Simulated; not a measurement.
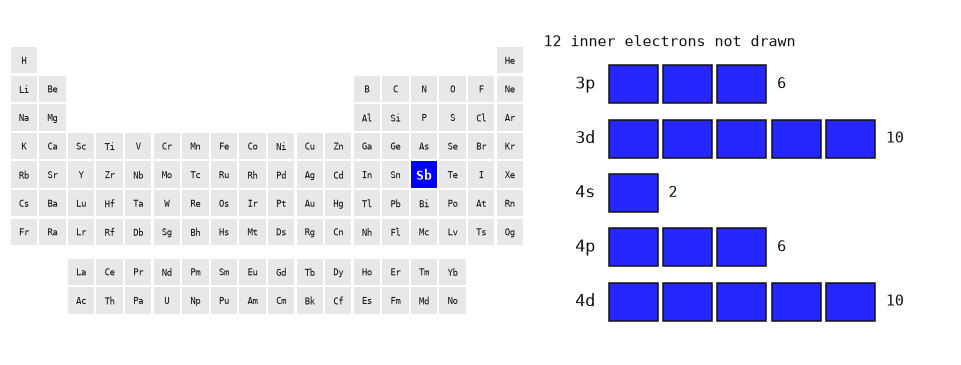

**Figure 1.** Left, the place of antimony in the periodic table; right, the outer shells as the input fills them: a box for each of the 2l + 1 orbitals, shaded by the share of the shell that is filled, with the electron count at the right.

Atomic calculation for Sb⁵⁺

System: the Sb⁵⁺ ion in the configuration [Kr] 4d10.
Method: scalar-relativistic Kohn-Sham, BLYP, spin-polarised, spherical densities, finite nucleus (the in-house radial solver).

The program's output:
```
1s      1   1.0000       -1115.95742584
2s      1   1.0000        -171.61172609
2p      1   3.0000        -154.30248701
3s      1   1.0000         -35.33025323
3p      1   3.0000         -29.68748326
3d      1   5.0000         -21.07053725
4s      1   1.0000          -7.55225886
4p      1   3.0000          -5.81932230
4d      1   5.0000          -3.28856766
1s      2   1.0000       -1115.95742584
2s      2   1.0000        -171.61172609
2p      2   3.0000        -154.30248701
3s      2   1.0000         -35.33025323
3p      2   3.0000         -29.68748326
3d      2   5.0000         -21.07053725
4s      2   1.0000          -7.55225886
4p      2   3.0000          -5.81932230
4d      2   5.0000          -3.28856766
Etot -6476.4453200666285
Ekin 6773.709673059032
Encl -15565.11083501158
Eh 2484.1318796198602
Exc -169.17603773394052
err 2.0298293145935807e-09
it 16
```

Slater integrals of the outer shells (hartree):

```csv
integral,value
"F0(4d,4d)",0.8996
"F2(4d,4d)",0.4553
"F4(4d,4d)",0.3014
"F0(4d,4p)",0.9697
"F2(4d,4p)",0.4911
"G1(4d,4p)",0.6244
"G3(4d,4p)",0.3857
"F0(4d,4s)",0.9978
"G2(4d,4s)",0.4727
"F0(4p,4p)",1.0594
"F2(4p,4p)",0.5562
"F0(4p,4s)",1.0964
"G1(4p,4s)",0.7458
"F0(4s,4s)",1.1381
```

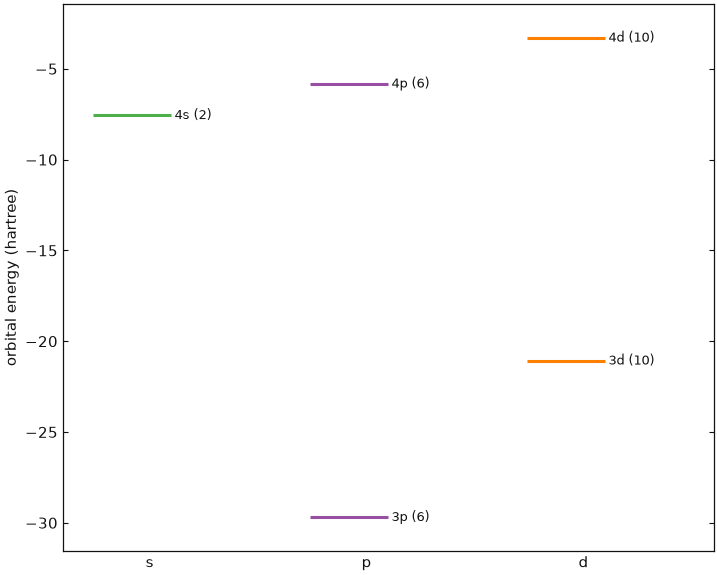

**Figure 2.** The outer levels are drawn by angular momentum (occupations in brackets). The highest occupied level is 4d at −3.29 hartree. From the top down the occupied levels run 4d (−3.29 hartree), 4p (−5.82 hartree), 4s (−7.55 hartree), 3d (−21.07 hartree), 3p (−29.69 hartree).

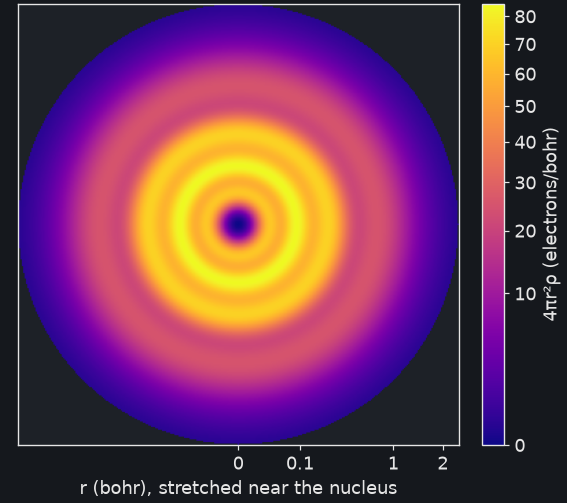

**Figure 3.** The radial density 4πr²ρ as a disc about the nucleus, with the radius drawn as r to the power 0.4. There are 4 maxima, at r = 0.0199, 0.0879, 0.257 and 0.756 bohr, parted by minima at 0.0389, 0.168 and 0.549 bohr, inside which lie 2.0, 11.2 and 29.0 electrons.

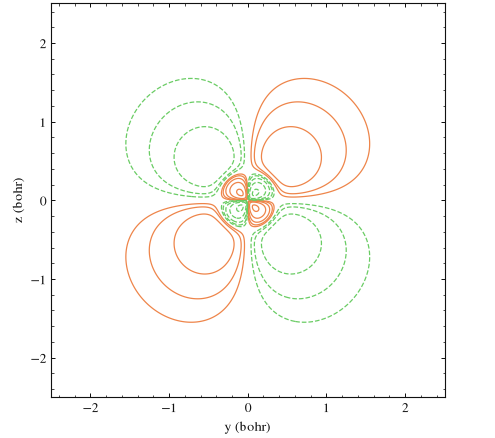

**Figure 4.** The 4d(yz) orbital. In the yz plane through the nucleus, contours of ψ are drawn, solid for positive and dashed for negative values, each about twice the one before. The radial function comes from the spherical calculation and is multiplied by a real spherical harmonic; the overall sign is chosen so that the largest lobe of P(r) is positive; at the scalar-relativistic level it is the large component. It has the nodal planes xy and xz and 1 radial node, at r = 0.375 bohr. The outermost maximum of P² lies at 0.843 bohr, ⟨r⟩ = 1.00 bohr, 90 % of the charge lies within 1.53 bohr, and the eigenvalue is −89.5 eV, with 10 electrons in the shell.

The input:
```
Z 51
configuration [Kr] 4d10
relativity scalar-relativistic
functional b88,lyp
spin polarised
nucleus finite rms 4.6802 fm
c 137.035999084
```

Energies in input and log are in hartree, lengths in bohr (the nuclear radius in fm).

Key numbers:

```tsv
quantity	value
outcome	converged
total energy	−6476.4453 hartree
kinetic energy	6773.7097 hartree
electron–nucleus energy	−15565.1108 hartree
Hartree energy	2484.1319 hartree
exchange–correlation energy	−169.176038 hartree
radius at density 0.001 e/bohr³	2.61 bohr
SCF iterations	16
hardware	1 CPU thread, shared host
```

Cost: the run behind this took 0.25 s (wall time) on one thread (processor not recorded).
